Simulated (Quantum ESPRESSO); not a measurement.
# Atomic motion in the optical modes of CaF₂

Fluorite (CaF₂) in the cubic space group Fm3̄m, with a = 5.504 Å. The arrows show how the atoms move in two of the vibrations at the zone centre; half a period later all arrows turn round. Modes computed with PBE in Quantum ESPRESSO (a plane-wave cutoff of 1143 eV and 6 × 6 × 6 k-points), at the computed lattice constants.

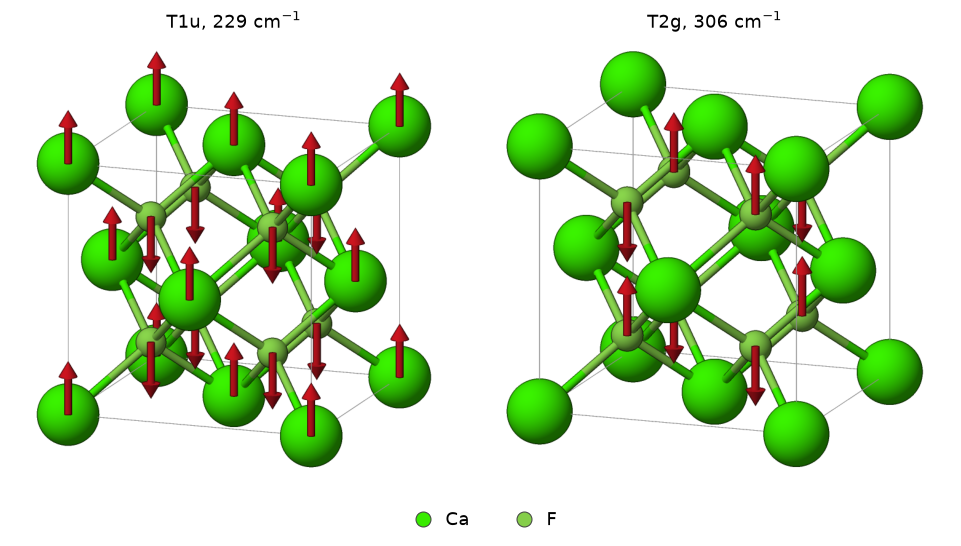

The T1u mode at 229 cm⁻¹ is threefold, so the motion can also point elsewhere; in it F has 51 % of the kinetic energy. The T2g mode at 306 cm⁻¹ is threefold, so the motion can also point elsewhere; in it only F atoms move. It absorbs no infrared light. For polar vibrations these are the transverse frequencies; the longitudinal partner, which the crystal's own electric field lifts, lies higher.

Wall times in the study that this comes from, which may hold more runs than are used here (PBE, CaF2, 3 atoms, k-mesh 6×6×6, cutoff 84 Ry), on shared hosts:

| program | run | hardware | wall time |
| --- | --- | --- | --- |
| Quantum ESPRESSO's pw.x | SCF | 4 MPI ranks of Arm Neoverse V1 | 7.2 s |
| Quantum ESPRESSO's ph.x | phonons by linear response | 4 MPI ranks of Arm Neoverse V1 | 2.5 min |
| Quantum ESPRESSO's dynmat.x | zone-centre modes, IR and Raman | 1 thread of Arm Neoverse V1 | 0.44 s |

Each time is that of one step. Some steps read the files of earlier runs, which need not all be listed here.

[This study's Quantum ESPRESSO runs used version 7.5.]
